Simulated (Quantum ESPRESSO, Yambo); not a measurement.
# BeTe (F-43m): G0W0 in Yambo against the bands

Aim: move the bands of a G0W0 run on BeTe (F-43m) over a wide range.

Main program and level: Yambo 5.3.0; PBE and many-body steps on it, plane waves.

### Step 1. Set-up

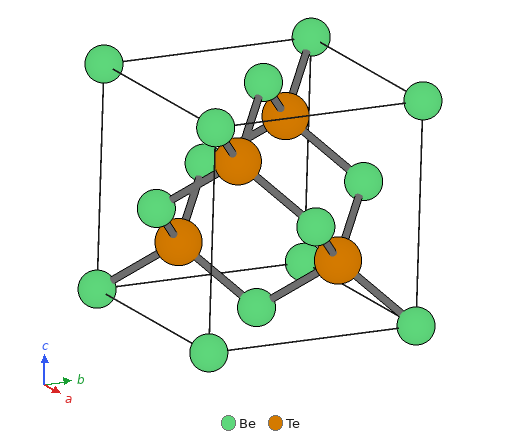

The starting structure, seen slightly off an axis (beryllium green, tellurium orange). This picture shows the conventional cell, with its axes. Bonds to atoms that aren't drawn are left out. Some periodic images of atoms are drawn too.

Structure file:

```xyz
2
Lattice="0.0000 2.8315 2.8315 2.8315 0.0000 2.8315 2.8315 2.8315 0.0000" Properties=species:S:1:pos:R:3 pbc="T T T"
Be    0.0000    0.0000    0.0000
Te    4.2472    4.2472    4.2472
```

The cell and positions are those that the Materials Project relaxed with its own functionals (PBE, PBE+U or r2SCAN), kept fixed. Spin-orbit coupling is left out unless a step names it.

### Step 2. 45 bands

This step: Yambo 5.3.0; G0W0 on PBE, plane waves, norm-conserving pseudopotentials.

Now the one-shot GW correction: screening in the RPA, then the self-energy of the levels asked for.

Input file gw1.in:

```
HF_and_locXC
gw0
dyson
ppa
em1d
rim_cut
RandQpts= 1000000
RandGvec= 1 RL
EXXRLvcs= 88 Ry
VXCRLvcs= 352 Ry
Chimod= "HARTREE"
% BndsRnXp
 1 | 45 |
%
NGsBlkXp= 15.5 Ry
% LongDrXp
 1 | 1 | 1 |
%
% GbndRnge
 1 | 45 |
%
DysSolver= "n"
ExtendOut
PPAPntXp= 27.21138 eV
% QPkrange
 1 | 1 | 13 | 16 |
 7 | 7 | 13 | 16 |
%
```

Run with:

```console
OMP_NUM_THREADS=1 mpirun -n 4 yambo -F gw1.in -J gw1 -C gw1 > gw1.log
```

Log:

```text
 Yambo, version 5.3.0

 [02] CORE Variables Setup
 =========================

  [... cell, symmetries and grids as in the set-up ...]

  [02.05] Energies & Occupations
  ==============================

  [X] === General ===
  [X] Electronic Temperature                        :  0.000000  0.000000 [eV K]
  [X] Bosonic    Temperature                        :  0.000000  0.000000 [eV K]
  [X] Finite Temperature mode                       : no
  [X] El. density                                   :  0.61673E+24 [cm-3]
  [X] Fermi Level                                   :  8.438418 [eV]

  [X] === Gaps and Widths ===
  [X] Conduction Band Min                           :  2.026900 [eV]
  [X] Valence Band Max                              :  0.000000 [eV]
  [X] Filled Bands                                  :  14
  [X] Empty Bands                                   :    15   549
  [X] Direct Gap                                    :  3.644779 [eV]
  [X] Direct Gap localized at k                     :  1
  [X] Indirect Gap                                  :  2.026900 [eV]
  [X] Indirect Gap between kpts                     :   1   7
  [X] Last valence band width                       :  3.120670 [eV]
  [X] 1st conduction band width                     :  3.269928 [eV]

 [03] Transferred momenta grid and indexing
 ==========================================

 IBZ Q-points                                      :   8
 BZ  Q-points                                      :   64

 K/Q-points units:
 rlu = crystal or reduced units; cc = cartesian coordinates; iku = interal k-units

 Q [1]          [rlu]:  0.000000  0.000000  0.000000
 Q [2]          [rlu]:  0.54651E-16  0.26895E-16  0.25000
 Q [3]          [rlu]: -0.10930E-15 -0.53790E-16 -0.50000
 Q [4]          [rlu]:  0.45585E-17  0.25000      0.25000
 Q [5]          [rlu]:  0.71568E-16  0.25000      0.50000
 Q [6]          [rlu]:  0.40755E-16  0.25000     -0.25000
 Q [7]          [rlu]: -0.91171E-17 -0.50000     -0.50000
 Q [8]          [rlu]:  0.250000 -0.500000 -0.250000

 [04] Coloumb potential Random Integration (RIM)
 ===============================================

  [04.01] RIM initialization
  ==========================

  * Diagonal components only detected *

  8 x (sBL volume)        :  0.101203 [a.u.]
  sBZ random points       :  1000000
  Points outside the sBZ  :   7968281
  RL volume               :  0.809622 [a.u.]
  Integrated volume       :  0.812845 [a.u.]

  [04.02] RIM integrals
  =====================

  Gamma point sphere radius             :  0.084531 [a.u.]
  Points outside the sphere             :   800476
  [Int_sBZ(q=0) 1/q^2]*(Vol_sBZ)^(-1/3) =:  7.776341
                                 should be <:  7.795600

  Summary of Coulomb integrals for non-metallic bands |Q|[au] RIM/Bare

  Q [1] 0.100000E-4 0.997530 * Q [2] 0.254239 1.068480
  Q [4] 0.293569 1.066792 * Q [6] 0.415170 1.029814
  Q [5] 0.486830 1.022655 * Q [3] 0.508477 1.020683
  Q [7] 0.587139 1.017590 * Q [8] 0.656441 1.014612

 [WARNING] [Xp] User bands 1-45 break level degeneracy

 [05] Dipoles
 ============

  [05.01] Setup: observables and procedures
  =========================================

 [06] Dynamic Dielectric Matrix (PPA)
 ====================================

 [WR./gw1//ndb.pp]---------------------------------------------------------------
  Brillouin Zone Q/K grids (IBZ/BZ)                :    8   64    8   64
  RL vectors                                       :   5209 [WF]
  Coulomb cutoff potential                         : none
  Electronic Temperature                           :  0.000000 [K]
  Bosonic    Temperature                           :  0.000000 [K]
  PPA    diel. fun.  energies                      : Perdew, Burke & Ernzerhof(X)+Perdew, Burke & Ernzerhof(C)
  wavefunctions                                    : Perdew, Burke & Ernzerhof(X)+Perdew, Burke & Ernzerhof(C)
  Global Gauge                                     : length
  X matrix size                                    :   339
  X band range                                     :    1   45
  X e/h energy range                               : -1.000000 -1.000000 [eV]
  X Time ordering                                  : R
  X Hxc Kernel                                     : HARTREE
  X Drude frequency                                :  0.000000  0.000000
  X poles                                          :  100.0000 [o/o]
  RL vectors in the sum                            :   5209
  [r,Vnl] included                                 : yes
  Field direction                                  :  0.577350E-5  0.577350E-5  0.577350E-5
  BZ energy Double Grid                            : no
  BZ energy DbGd points                            : 0
  BZ Q point size factor                           : -1.000000
  X Optical Averaged directions                    : none

 [07] Local Exchange-Correlation + Non-Local Fock
 ================================================

 [VXC] Plane waves :   34327
 [EXS] Plane waves :   4285

 QP @ state[ 1 ] K range:  1  1
 QP @ state[ 1 ] b range:  13  16
 QP @ state[ 2 ] K range:   7   7
 QP @ state[ 2 ] b range:  13  16

 [xc] Functional : Perdew, Burke & Ernzerhof(X)+Perdew, Burke & Ernzerhof(C)
 [xc] LIBXC used to calculate xc functional
  PP Number of Atomic Species                      :  2
  NLCC RL compoments                               :   34327
  PP Number of Atomic Species                      :  2
  NLCC RL compoments                               :   34327

 [xc] E_xc :  -22.86069 [Ha]
      E_xc :  -45.72138 [Ry]

  Local XC kind (lXC) : Perdew, Burke & Ernzerhof(X)+Perdew, Burke & Ernzerhof(C)
  Non-Local XC kind (nlXC) : Hartree-Fock

  Corrections @ K [1] :  [eV]
 <13|nlXC|13> = -15.11879 -0.19505E-17 <13|lXC|13> = -13.37049 -0.23606E-16
 <14|nlXC|14> = -15.11868 -0.53456E-17 <14|lXC|14> = -13.37049  0.18882E-15
 <15|nlXC|15> = -5.917808 -0.22010E-17 <15|lXC|15> = -10.43562  0.94414E-16
 <16|nlXC|16> = -5.917764  0.21845E-17 <16|lXC|16> = -10.43562 -0.18882E-15

  Corrections @ K [7] :  [eV]
 <13|nlXC|13> = -14.62236 -0.11660E-16 <13|lXC|13> = -11.87648  0.23409E-19
 <14|nlXC|14> = -14.62233  0.54921E-17 <14|lXC|14> = -11.87648  0.25333E-20
 <15|nlXC|15> = -5.120957 -0.21074E-17 <15|lXC|15> = -8.959032  0.10031E-15
 <16|nlXC|16> = -5.810336  0.63953E-18 <16|lXC|16> = -9.791950  0.94444E-16

 [08] Dyson equation: Newton solver
 ==================================

  [08.01] G0W0 (W PPA)
  ====================

  [  GW  ] Bands range     :    1   45
  [GW/PPA] G damping       :  0.100000 [eV]

  QP @ state[ 1 ] K range:  1  1
  QP @ state[ 1 ] b range:  13  16
  QP @ state[ 2 ] K range:   7   7
  QP @ state[ 2 ] b range:  13  16

   Sc/G bands                                       :    1   45
   Sc/G damping                                     :  0.100000 ev
   Sc bands terminator                              : no
   Sx RL components                                 :   4285

   QP @ state[ 1 ] K range                          :  1  1
   QP @ state[ 1 ] b range                          :  13  16
   QP @ state[ 2 ] K range                          :   7   7
   QP @ state[ 2 ] b range                          :  13  16
   GF energies kind                                 : Perdew, Burke & Ernzerhof(X)+Perdew, Burke & Ernzerhof(C)
   GF WF`s kind                                     : Perdew, Burke & Ernzerhof(X)+Perdew, Burke & Ernzerhof(C)
   Xs energies kind                                 : Perdew, Burke & Ernzerhof(X)+Perdew, Burke & Ernzerhof(C)
   Xs WF`s kind                                     : Perdew, Burke & Ernzerhof(X)+Perdew, Burke & Ernzerhof(C)

 [11] Game Over & Game summary
```

It took 43 s on 4 MPI ranks of Arm Neoverse V2, shared host; peak memory 1.6 GiB; 2.8 min of CPU time.

Numbers from this step:

| Item | Value |
| --- | --- |
| G0W0 gap on the points computed | 2.636 eV |
| starting gap on the mesh | 2.027 eV |
| k of the valence top | 0, 0, 0 |
| k of the conduction bottom | 0, -0.5, -0.5 |
| least direct G0W0 gap on the computed points | 4.606 eV |
| Z at the valence top | 0.8079 |
| Z at the conduction bottom | 0.8194 |

The gap on the mesh goes from 2.03 eV to 2.64 eV, a correction of +0.61 eV.

### Step 3. 80 bands

gw2.in, as its differences from gw1.in of step 2:

```diff
@@ -12,3 +12,3 @@
 % BndsRnXp
- 1 | 45 |
+ 1 | 80 |
 %
@@ -19,3 +19,3 @@
 % GbndRnge
- 1 | 45 |
+ 1 | 80 |
 %
```

Run with:

```console
OMP_NUM_THREADS=1 mpirun -n 4 yambo -F gw2.in -J gw2 -C gw2 > gw2.log
```

Log:

```text
 Yambo, version 5.3.0

 [02] CORE Variables Setup
 =========================

  [... cell, symmetries and grids as in the set-up ...]

  [02.05] Energies & Occupations
  ==============================

  [X] === General ===
  [X] Electronic Temperature                        :  0.000000  0.000000 [eV K]
  [X] Bosonic    Temperature                        :  0.000000  0.000000 [eV K]
  [X] Finite Temperature mode                       : no
  [X] El. density                                   :  0.61673E+24 [cm-3]
  [X] Fermi Level                                   :  8.438418 [eV]

  [X] === Gaps and Widths ===
  [X] Conduction Band Min                           :  2.026900 [eV]
  [X] Valence Band Max                              :  0.000000 [eV]
  [X] Filled Bands                                  :  14
  [X] Empty Bands                                   :    15   549
  [X] Direct Gap                                    :  3.644779 [eV]
  [X] Direct Gap localized at k                     :  1
  [X] Indirect Gap                                  :  2.026900 [eV]
  [X] Indirect Gap between kpts                     :   1   7
  [X] Last valence band width                       :  3.120670 [eV]
  [X] 1st conduction band width                     :  3.269928 [eV]

 [03] Transferred momenta grid and indexing
 ==========================================

 IBZ Q-points                                      :   8
 BZ  Q-points                                      :   64

 K/Q-points units:
 rlu = crystal or reduced units; cc = cartesian coordinates; iku = interal k-units

 Q [1]          [rlu]:  0.000000  0.000000  0.000000
 Q [2]          [rlu]:  0.54651E-16  0.26895E-16  0.25000
 Q [3]          [rlu]: -0.10930E-15 -0.53790E-16 -0.50000
[...]
NLCC RL compoments                               :   34327
  PP Number of Atomic Species                      :  2
  NLCC RL compoments                               :   34327

 [xc] E_xc :  -22.86069 [Ha]
      E_xc :  -45.72138 [Ry]

  Local XC kind (lXC) : Perdew, Burke & Ernzerhof(X)+Perdew, Burke & Ernzerhof(C)
  Non-Local XC kind (nlXC) : Hartree-Fock

  Corrections @ K [1] :  [eV]
 <13|nlXC|13> = -15.11879 -0.19505E-17 <13|lXC|13> = -13.37049 -0.23606E-16
 <14|nlXC|14> = -15.11868 -0.53456E-17 <14|lXC|14> = -13.37049  0.18882E-15
 <15|nlXC|15> = -5.917808 -0.22010E-17 <15|lXC|15> = -10.43562  0.94414E-16
[...]
Corrections @ K [7] :  [eV]
[...]
<15|nlXC|15> = -5.120957 -0.21074E-17 <15|lXC|15> = -8.959032  0.10031E-15
 <16|nlXC|16> = -5.810336  0.63953E-18 <16|lXC|16> = -9.791950  0.94444E-16

 [08] Dyson equation: Newton solver
 ==================================

  [08.01] G0W0 (W PPA)
  ====================

  [  GW  ] Bands range     :    1   80
  [GW/PPA] G damping       :  0.100000 [eV]

  QP @ state[ 1 ] K range:  1  1
  QP @ state[ 1 ] b range:  13  16
  QP @ state[ 2 ] K range:   7   7
  QP @ state[ 2 ] b range:  13  16

   Sc/G bands                                       :    1   80
   Sc/G damping                                     :  0.100000 ev
   Sc bands terminator                              : no
   Sx RL components                                 :   4285

   QP @ state[ 1 ] K range                          :  1  1
   QP @ state[ 1 ] b range                          :  13  16
   QP @ state[ 2 ] K range                          :   7   7
   QP @ state[ 2 ] b range                          :  13  16
   GF energies kind                                 : Perdew, Burke & Ernzerhof(X)+Perdew, Burke & Ernzerhof(C)
   GF WF`s kind                                     : Perdew, Burke & Ernzerhof(X)+Perdew, Burke & Ernzerhof(C)
   Xs energies kind                                 : Perdew, Burke & Ernzerhof(X)+Perdew, Burke & Ernzerhof(C)
   Xs WF`s kind                                     : Perdew, Burke & Ernzerhof(X)+Perdew, Burke & Ernzerhof(C)

 [11] Game Over & Game summary
```

Run time: 75 s. Hardware: 4 MPI ranks; peak memory 1.6 GiB; 4.9 min of CPU time.

Numbers from this step:

* G0W0 gap on the points computed: 2.732 eV
* starting gap on the mesh: 2.027 eV
* k of the valence top: 0, 0, 0
* k of the conduction bottom: 0, -0.5, -0.5
* least direct G0W0 gap on the computed points: 4.636 eV
* Z at the valence top: 0.8063
* Z at the conduction bottom: 0.8179

Against the run before, the gap moves by +0.096 eV.

### Step 4. 149 bands

gw3.in, as its differences from gw2.in of step 3:

```diff
@@ -12,3 +12,3 @@
 % BndsRnXp
- 1 | 80 |
+ 1 | 149 |
 %
@@ -19,3 +19,3 @@
 % GbndRnge
- 1 | 80 |
+ 1 | 149 |
 %
```

Run with:

```console
OMP_NUM_THREADS=1 mpirun -n 4 yambo -F gw3.in -J gw3 -C gw3 > gw3.log
```

Log:

```text
 Yambo, version 5.3.0

 [02] CORE Variables Setup
 =========================

  [... cell, symmetries and grids as in the set-up ...]

  [02.05] Energies & Occupations
  ==============================

  [X] === General ===
  [X] Electronic Temperature                        :  0.000000  0.000000 [eV K]
  [X] Bosonic    Temperature                        :  0.000000  0.000000 [eV K]
  [X] Finite Temperature mode                       : no
  [X] El. density                                   :  0.61673E+24 [cm-3]
[...]
QP @ state[ 1 ] b range                          :  13  16
   QP @ state[ 2 ] K range                          :   7   7
   QP @ state[ 2 ] b range                          :  13  16
   GF energies kind                                 : Perdew, Burke & Ernzerhof(X)+Perdew, Burke & Ernzerhof(C)
   GF WF`s kind                                     : Perdew, Burke & Ernzerhof(X)+Perdew, Burke & Ernzerhof(C)
   Xs energies kind                                 : Perdew, Burke & Ernzerhof(X)+Perdew, Burke & Ernzerhof(C)
   Xs WF`s kind                                     : Perdew, Burke & Ernzerhof(X)+Perdew, Burke & Ernzerhof(C)

 [11] Game Over & Game summary
```

Run time: 2.3 min. Hardware: 4 MPI ranks; peak memory 1.7 GiB.

This step gave:

* G0W0 gap on the points computed: 2.844 eV
* starting gap on the mesh: 2.027 eV
* k of the valence top: 0, 0, 0
* k of the conduction bottom: 0, -0.5, -0.5
* least direct G0W0 gap on the computed points: 4.709 eV

Against the run before, the gap moves by +0.112 eV.

(Part 1 of 2 ends here.)

[Paths, hosts, dates, memory and timing lines, banners, echoed tables and standing remarks are left out of the program output.]

[Logs are printed without paths, hosts, clocks, repeated set-up lines and the standing remarks that a program may print on its own settings, such as how far it seeks lower states.]

[Runs of the session that timed out or met a known fault of the program may be left out.]

[Hosts, paths, dates, database ids (printed as entryN), source tags and the programs' standing remarks are cut or masked in the printed files.]

[This study's Quantum ESPRESSO runs used version 7.5.]
